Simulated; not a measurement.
## Geometry relaxation of Ca$_{2}$CdPt$_{2}$ (part 1 of 2)

- system: Ca$_{2}$CdPt$_{2}$ (Immm, 5 atoms in the cell)
- method: DFT, PBEsol, PAW with the program's default frozen-core files, scalar-relativistic, no spin polarisation

The structure derives from a Materials Project entry. It belongs to a series of runs on one base structure; here: product relaxed, PAW files. Figures and captions count atoms from 1; the log counts them from 0 in places.

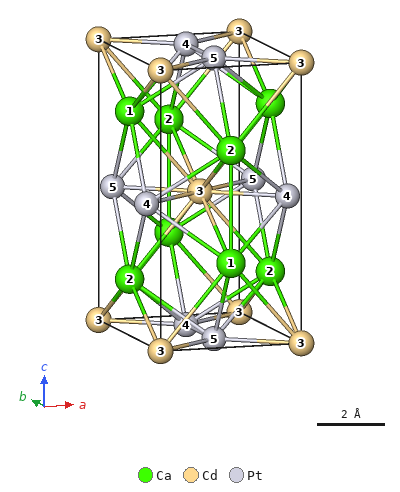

The input geometry (ball-and-stick view of the cell 2 times as large as that of the calculation, set on its symmetry axes, seen slightly off an axis; atoms are numbered from 1 in the order of the input).

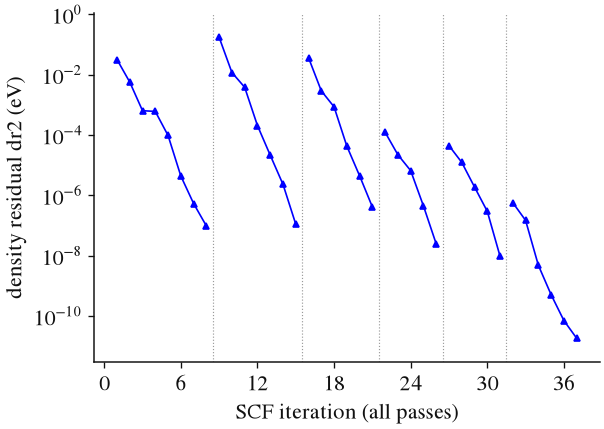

Convergence of the self-consistent field: density residual dr2 against the SCF iteration. The dotted lines part the SCF passes of the relaxation: geometry steps, rejected trials and re-solves on a re-selected basis. The 6 passes take 5 to 8 iterations each, 37 in all.

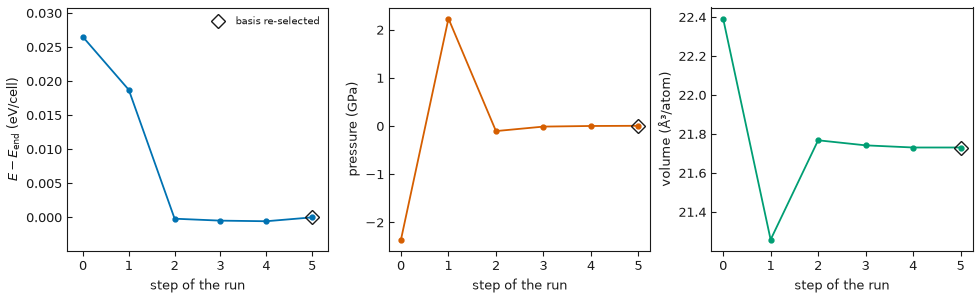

Progress of the relaxation, step by step (the first geometry is step 0 here and step 1 in the log).

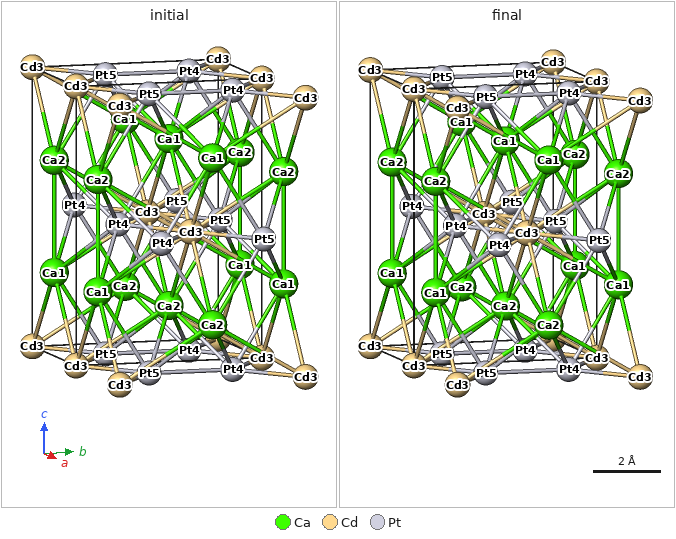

Before (left) and after (right) the relaxation, at one scale (ball-and-stick view of the cell 2 times as large as that of the calculation, set on its symmetry axes, repeated 2 × 1 × 1, seen slightly off an axis). Over 4 geometry steps the energy falls by 27.1 meV per cell of the calculation. The largest force component goes from 0.032 to 0.0011 eV/Å. Pressure: −2.36 GPa at the start and 0.01 GPa at the end. The largest moves relative to the cell, 0.013 Å, are those of Pt4 and Pt5. By element the largest moves are Pt 0.013 Å, Ca 0.001 Å. Cd stays in place. Cell: a 4.450 → 4.434 Å (−0.4 %), b 5.894 → 5.799 Å (−1.6 %), c 8.538 → 8.452 Å (−1.0 %). Volume −3.0 %. Distances before and after: Ca1–Cd3 3.410 → 3.361 Å, Ca1–Pt4 3.024 → 2.981 Å, Ca1–Ca2 3.433 → 3.401 Å, Cd3–Pt4 2.753 → 2.724 Å. The space group stays Immm (No. 71). A last SCF at the same geometry on a re-selected plane-wave basis shifts the energy by +0.6 meV per cell of the calculation. (Atoms are counted from 1 in the order of the input.)

The input that produced these results follows, with the program's output.

Input file:
```yaml
crystal:
  lattice:
    - [-2.2248283, 2.94692825, 4.26920958]
    - [2.2248283, -2.94692825, 4.26920958]
    - [2.2248283, 2.94692825, -4.26920958]
  atoms:
    - { symbol: Ca, position: [0.29899166, 0.79899166, 0.5] }
    - { symbol: Ca, position: [0.70100834, 0.20100834, 0.5] }
    - { symbol: Cd, position: [0.0, 0.0, 0.0] }
    - { symbol: Pt, position: [0.72490764, 0.5, 0.22490764] }
    - { symbol: Pt, position: [0.27509236, 0.5, 0.77509236] }
kpoints:
  mp_grid: { grid: [9, 9, 9] }
scf:
  occupations: { method: fermi_dirac, width: 0.05 }
hamiltonian:
  xc: pbesol
  pseudopotentials: { kind: paw }
output:
  forces: true
  stress: true
  eigenvalues: true
relax:
  f_tol: 0.005
  max_steps: 50
  cell: {}
```

Launch command:
```bash
dft run input.yaml --threads 2 --pin off --max-ram 5120MiB --backend cpu --events-out ev --progress --plain --runs-dir out
```

Output:
```
Engine: dft, x86_64-unknown-linux-gnu
Pseudopotentials: kind: paw
Pseudopotential: Ca, paw, valence charge 10, recommended cutoff 420 eV (normal), Ca.paw
Pseudopotential: Cd, paw, valence charge 20, recommended cutoff 420 eV (normal), Cd.paw
Pseudopotential: Pt, paw, valence charge 18, recommended cutoff 420 eV (normal), Pt.paw
Functional definition: PBEsol
  exchange = pbesol_x
  correlation = pbesol_c
Crystal: 5 atoms, lattice volume = 111.963 Å³
Basis set: ecut = 420 eV, 2213 PW (Γ), exchange–correlation on 80×80×80 points (8 copies of the dense FFT grid, shifted against one another)
Bands: 46, of which v1, the nominal top of the filled ones, is band 38 counted from 1 (37 counted from 0)
Symmetry: 8 space group operations
Space group: Immm (ITA 71), of the structure as read, at distance tolerance 4.8e-5 Å
k-points: 125 of 729
Non-local potential: Ca, projectors of the file, l = 0: 3, l = 1: 2, l = 2: 2
Non-local potential: Cd, projectors of the file, l = 0: 3, l = 1: 2, l = 2: 2, l = 3: 1
Non-local potential: Pt, projectors of the file, l = 0: 3, l = 1: 2, l = 2: 2, l = 3: 1
PAW form: soft (Blöchl's): semilocal exchange-correlation on the pseudo side does not see the compensation charge
PAW frozen core: Ca, regenerated for the run's functional, and the local potential with it (the file was generated under x = pbe(κ = 0.804, μ = 0.2195149727645171), c = pbe(β = 0.06672455060314922))
PAW frozen core: Cd, regenerated for the run's functional, and the local potential with it (the file was generated under x = pbe(κ = 0.804, μ = 0.2195149727645171), c = pbe(β = 0.06672455060314922))
PAW frozen core: Pt, regenerated for the run's functional, and the local potential with it (the file was generated under x = pbe(κ = 0.804, μ = 0.2195149727645171), c = pbe(β = 0.06672455060314922))
PAW one-centre angular grid: Ca, 110 points (default); XC on 64 Gauss nodes
PAW one-centre angular grid: Cd, 590 points (default); XC on 64 Gauss nodes
PAW one-centre angular grid: Pt, 590 points (default); XC on 64 Gauss nodes
Initial density: superposition of atomic densities (neutral atoms: chi_scale 0, normalization atom), corrected by the library's trained network
Initial wavefunctions: pseudopotential atomic-orbital guess
Functional: x = pbesol(κ = 0.804, μ = 0.12345679012345678), c = pbesol(β = 0.046)
SCF iter   1: F=—  HF=-36543.092764 eV  |F-HF|=—  |Δ(HF+E_count)|=         —  Δρ=4.99e-3  dr2=3.18e-2  ethr=1.77e-3  ⟨swp⟩=8.8  Hψ=24846  notcnv=0  defer=35
preconditioner: auto → Kerker (q_TF=auto, 2.558 Å⁻¹)  [metal: Δε(μ)=0.023 eV  Ē_g=11.347 eV  σ=0.050 eV  W_gap=0.11  n_scr=28 (ndim 8)  ℏωp=24.3 eV  f_vac=0.000  D(μ)=1.91/eV (n_scr^D=10)]
SCF iter   2: F=—  HF=-36543.085295 eV  |F-HF|=—  |Δ(HF+E_count)|=   7.47e-3  Δρ=2.05e-3  dr2=5.68e-3  ethr=4.19e-5  ⟨swp⟩=2.0  Hψ=9760  notcnv=0  defer=231
SCF iter   3: F=—  HF=-36543.084171 eV  |F-HF|=—  |Δ(HF+E_count)|=   1.12e-3  Δρ=7.80e-4  dr2=6.40e-4  ethr=7.48e-6  ⟨swp⟩=2.0  Hψ=7642  notcnv=0  defer=231
SCF iter   4: F=—  HF=-36543.084174 eV  |F-HF|=—  |Δ(HF+E_count)|=   3.02e-6  Δρ=5.56e-4  dr2=6.05e-4  ethr=8.43e-7  ⟨swp⟩=2.0  Hψ=9518  notcnv=0  defer=231
SCF iter   5: F=—  HF=-36543.084081 eV  |F-HF|=—  |Δ(HF+E_count)|=   9.27e-5  Δρ=2.01e-4  dr2=9.64e-5  ethr=7.96e-7  ⟨swp⟩=1.8  Hψ=5875  notcnv=0  defer=231
SCF iter   6: F=—  HF=-36543.084071 eV  |F-HF|=—  |Δ(HF+E_count)|=   1.03e-5  Δρ=5.68e-5  dr2=4.37e-6  ethr=1.27e-7  ⟨swp⟩=2.0  Hψ=7022  notcnv=0  defer=231
SCF iter   7: F=—  HF=-36543.084070 eV  |F-HF|=—  |Δ(HF+E_count)|=   8.64e-7  Δρ=1.43e-5  dr2=5.36e-7  ethr=5.75e-9  ⟨swp⟩=2.0  Hψ=7713  notcnv=0  defer=231
SCF iter   8: F=-36543.084070 eV  HF=-36543.084070 eV  |F-HF|=7.81e-8  |Δ(HF+E_count)|=   1.05e-7  Δρ=7.01e-6  dr2=9.69e-8  ethr=1.32e-10  ⟨swp⟩=9.1  Hψ=23515  notcnv=0
SCF 1 converged in 8 iterations: F = -36543.084070 eV  dr2 = 9.69e-8
  greatest PAW one-centre occupation: 1.000 electrons in one spin orbital (limit 2), on the Cd atom at site 2 (counted from 0), in its partial waves of l = 0
relax step   1: F+E_penalty+E_count = -36543.08406995 eV  Δ(F+E_penalty+E_count) = +0.000e0 eV  max|allowed force component| = 3.203e-2 eV/Å  Δτ_max = 0.0000 Å  P = -2.357 GPa  Ω = 111.963 Å³  (8 SCF iters, dr2 threshold 1.00e-7 eV, accepted)
Crystal: 5 atoms, lattice volume = 106.290 Å³
Basis set: ecut = 420 eV, 2069 PW (Γ), exchange–correlation on 80×80×80 points (8 copies of the dense FFT grid, shifted against one another)
Initial density: handed on by an earlier stage of this run
Initial wavefunctions: those handed on with the density
iter 1 solved again at ethr=2.25e-4 eV; its pass at ethr=3.10e-3 eV (dr2=1.71e-1 eV) is discarded
SCF iter   1: F=—  HF=-36543.125872 eV  |F-HF|=—  |Δ(HF+E_count)|=         —  Δρ=8.76e-3  dr2=1.73e-1  ethr=2.25e-4  ⟨swp⟩=1.6  Hψ=26731  notcnv=0
preconditioner: auto → Kerker (q_TF=auto, 2.580 Å⁻¹)  [metal: Δε(μ)=0.008 eV  Ē_g=11.458 eV  σ=0.050 eV  W_gap=0.04  n_scr=28 (ndim 8)  ℏωp=25.0 eV  f_vac=0.000  D(μ)=2.12/eV (n_scr^D=14)]
SCF iter   2: F=—  HF=-36543.095113 eV  |F-HF|=—  |Δ(HF+E_count)|=   3.08e-2  Δρ=2.65e-3  dr2=1.18e-2  ethr=2.25e-4  ⟨swp⟩=2.0  Hψ=8036  notcnv=0
SCF iter   3: F=—  HF=-36543.093103 eV  |F-HF|=—  |Δ(HF+E_count)|=   2.01e-3  Δρ=1.50e-3  dr2=3.82e-3  ethr=1.55e-5  ⟨swp⟩=1.7  Hψ=5929  notcnv=0
SCF iter   4: F=—  HF=-36543.091879 eV  |F-HF|=—  |Δ(HF+E_count)|=   1.22e-3  Δρ=3.12e-4  dr2=2.06e-4  ethr=5.02e-6  ⟨swp⟩=2.0  Hψ=7382  notcnv=0
SCF iter   5: F=—  HF=-36543.091838 eV  |F-HF|=—  |Δ(HF+E_count)|=   4.14e-5  Δρ=1.52e-4  dr2=2.15e-5  ethr=2.71e-7  ⟨swp⟩=2.0  Hψ=7986  notcnv=0
SCF iter   6: F=—  HF=-36543.091831 eV  |F-HF|=—  |Δ(HF+E_count)|=   6.15e-6  Δρ=3.51e-5  dr2=2.32e-6  ethr=2.83e-8  ⟨swp⟩=2.9  Hψ=10189  notcnv=0
SCF iter   7: F=-36543.091831 eV  HF=-36543.091831 eV  |F-HF|=3.96e-8  |Δ(HF+E_count)|=   2.61e-7  Δρ=8.03e-6  dr2=1.11e-7  ethr=6.58e-10  ⟨swp⟩=6.4  Hψ=21519  notcnv=0
SCF 2 converged in 7 iterations: F = -36543.091831 eV  dr2 = 1.11e-7
relax step   2: F+E_penalty+E_count = -36543.09183115 eV  Δ(F+E_penalty+E_count) = -7.761e-3 eV  max|allowed force component| = 6.153e-2 eV/Å  Δτ_max = 0.0097 Å  P = +2.234 GPa  Ω = 106.290 Å³  energy of the carried Pulay correction = +8.891e-4 eV  (7 SCF iters, dr2 threshold 5.00e-7 eV, accepted)
Crystal: 5 atoms, lattice volume = 108.840 Å³
Basis set: ecut = 420 eV, 2145 PW (Γ), exchange–correlation on 80×80×80 points (8 copies of the dense FFT grid, shifted against one another)
iter 1 solved again at ethr=4.72e-5 eV; its pass at ethr=3.10e-3 eV (dr2=3.59e-2 eV) is discarded
SCF iter   1: F=—  HF=-36543.118196 eV  |F-HF|=—  |Δ(HF+E_count)|=         —  Δρ=3.95e-3  dr2=3.66e-2  ethr=4.72e-5  ⟨swp⟩=1.6  Hψ=26536  notcnv=0
preconditioner: auto → Kerker (q_TF=auto, 2.570 Å⁻¹)  [metal: Δε(μ)=0.017 eV  Ē_g=11.510 eV  σ=0.050 eV  W_gap=0.09  n_scr=28 (ndim 8)  ℏωp=24.7 eV  f_vac=0.000  D(μ)=1.81/eV (n_scr^D=10)]
SCF iter   2: F=—  HF=-36543.111593 eV  |F-HF|=—  |Δ(HF+E_count)|=   6.60e-3  Δρ=1.26e-3  dr2=2.91e-3  ethr=4.72e-5  ⟨swp⟩=2.0  Hψ=7901  notcnv=0
SCF iter   3: F=—  HF=-36543.111061 eV  |F-HF|=—  |Δ(HF+E_count)|=   5.33e-4  Δρ=6.95e-4  dr2=8.58e-4  ethr=3.83e-6  ⟨swp⟩=1.6  Hψ=5957  notcnv=0
SCF iter   4: F=—  HF=-36543.110780 eV  |F-HF|=—  |Δ(HF+E_count)|=   2.81e-4  Δρ=1.42e-4  dr2=4.29e-5  ethr=1.13e-6  ⟨swp⟩=2.0  Hψ=7458  notcnv=0
SCF iter   5: F=—  HF=-36543.110761 eV  |F-HF|=—  |Δ(HF+E_count)|=   1.94e-5  Δρ=6.82e-5  dr2=4.45e-6  ethr=5.65e-8  ⟨swp⟩=2.0  Hψ=7994  notcnv=0
SCF iter   6: F=-36543.110759 eV  HF=-36543.110759 eV  |F-HF|=2.29e-7  |Δ(HF+E_count)|=   1.21e-6  Δρ=1.57e-5  dr2=4.13e-7  ethr=6.58e-10  ⟨swp⟩=6.9  Hψ=23121  notcnv=0
SCF 3 converged in 6 iterations: F = -36543.110759 eV  dr2 = 4.13e-7
relax step   3: F+E_penalty+E_count = -36543.11075921 eV  Δ(F+E_penalty+E_count) = -1.893e-2 eV  max|allowed force component| = 2.961e-2 eV/Å  Δτ_max = 0.0088 Å  P = -0.102 GPa  Ω = 108.840 Å³  energy of the carried Pulay correction = +4.838e-4 eV  (6 SCF iters, dr2 threshold 5.00e-7 eV, accepted)
Crystal: 5 atoms, lattice volume = 108.710 Å³
Basis set: ecut = 420 eV, 2141 PW (Γ), exchange–correlation on 80×80×80 points (8 copies of the dense FFT grid, shifted against one another)
iter 1 solved again at ethr=1.48e-7 eV; its pass at ethr=3.10e-3 eV (dr2=1.13e-4 eV) is discarded
SCF iter   1: F=—  HF=-36543.111075 eV  |F-HF|=—  |Δ(HF+E_count)|=         —  Δρ=2.91e-4  dr2=1.23e-4  ethr=1.48e-7  ⟨swp⟩=2.6  Hψ=26273  notcnv=0
preconditioner: auto → Kerker (q_TF=auto, 2.570 Å⁻¹)  [metal: Δε(μ)=0.027 eV  Ē_g=11.473 eV  σ=0.050 eV  W_gap=0.13  n_scr=28 (ndim 8)  ℏωp=24.7 eV  f_vac=0.000  D(μ)=1.85/eV (n_scr^D=10)]
SCF iter   2: F=—  HF=-36543.111065 eV  |F-HF|=—  |Δ(HF+E_count)|=   1.06e-5  Δρ=1.39e-4  dr2=2.21e-5  ethr=1.48e-7  ⟨swp⟩=2.0  Hψ=6911  notcnv=0
SCF iter   3: F=—  HF=-36543.111045 eV  |F-HF|=—  |Δ(HF+E_count)|=   1.96e-5  Δρ=5.85e-5  dr2=6.60e-6  ethr=2.91e-8  ⟨swp⟩=1.2  Hψ=5780  notcnv=0
SCF iter   4: F=—  HF=-36543.111043 eV  |F-HF|=—  |Δ(HF+E_count)|=   2.15e-6  Δρ=1.46e-5  dr2=4.46e-7  ethr=8.69e-9  ⟨swp⟩=2.0  Hψ=8259  notcnv=0
SCF iter   5: F=-36543.111043 eV  HF=-36543.111043 eV  |F-HF|=1.44e-8  |Δ(HF+E_count)|=   9.75e-8  Δρ=5.00e-6  dr2=2.46e-8  ethr=8.55e-11  ⟨swp⟩=3.0  Hψ=21082  notcnv=0
SCF 4 converged in 5 iterations: F = -36543.111043 eV  dr2 = 2.46e-8
relax step   4: F+E_penalty+E_count = -36543.11104290 eV  Δ(F+E_penalty+E_count) = -2.837e-4 eV  max|allowed force component| = 1.500e-2 eV/Å  Δτ_max = 0.0019 Å  P = -0.009 GPa  Ω = 108.710 Å³  energy of the carried Pulay correction = +5.043e-4 eV  (5 SCF iters, dr2 threshold 6.50e-8 eV, accepted)
```

The run behind this (5 atoms in its input) took 2.3 min of wall time on 2 threads of Intel Xeon Platinum 8259CL (Skylake/Cascade Lake), with a peak memory of 0.81 GiB. The host was shared, and the program was a development build.
